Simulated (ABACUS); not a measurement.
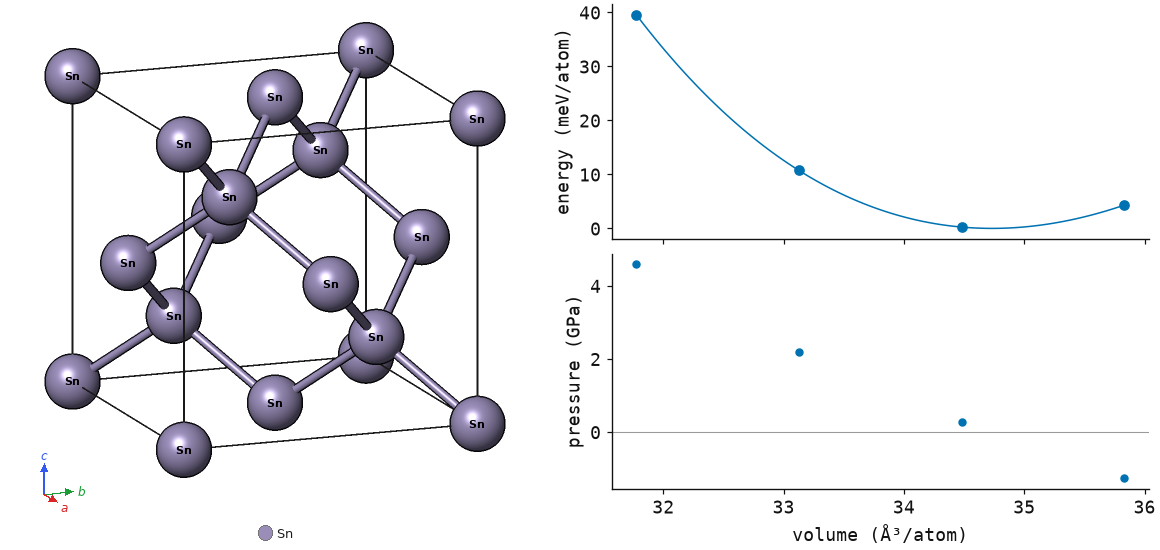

The plot gives the computed energy and pressure against volume for Sn, space group Fd-3m (No. 227). The conventional cell is drawn beside the plot.

Cell as given: a = 4.573 Å, b = 4.573 Å, c = 4.573 Å, α = 60.00°, β = 60.00°, γ = 60.00°; 2 atoms.

Calculation (ABACUS 3.10.1): DFT in plane waves or numerical atomic orbitals with pseudopotentials, no spin polarisation; energies at scaled volumes of the given cell, shape and fractions fixed, counted from the fit's minimum, third-order Birch-Murnaghan fit. Level: r2SCAN.

```json
{"setting": "k mesh", "value": "4×4×4"}
{"setting": "occupations", "value": "Fermi–Dirac"}
{"setting": "smearing width", "value": "0.05 eV"}
{"setting": "potentials", "value": "SG15 ONCV 1.2 PBE"}
{"setting": "wave cutoff", "value": "1143 eV"}
{"setting": "density cutoff", "value": "4572 eV"}
{"setting": "program settings", "value": "basis pw"}
```

Q: Give the fitted equation-of-state parameters.

A: A third-order Birch–Murnaghan fit gives V0 = 34.73 Å³/atom, B0 = 42.2 GPa and B′ = 5.0.

Q: Read off the course of the pressure.

A: It falls from 4.59 GPa at volume 31.77 Å³/atom to −1.26 GPa at 35.83 Å³/atom, and changes sign near 34.7 Å³/atom.

Keep in mind: coarse k mesh.

Time and hardware: 4 of the runs behind this (r2SCAN equation of state; inputs of 2 atoms) took 36 to 51 s of wall time each, on 4 MPI ranks of Intel Xeon Platinum 8259CL (Skylake/Cascade Lake). The hosts were shared with other jobs, which can slow a run.
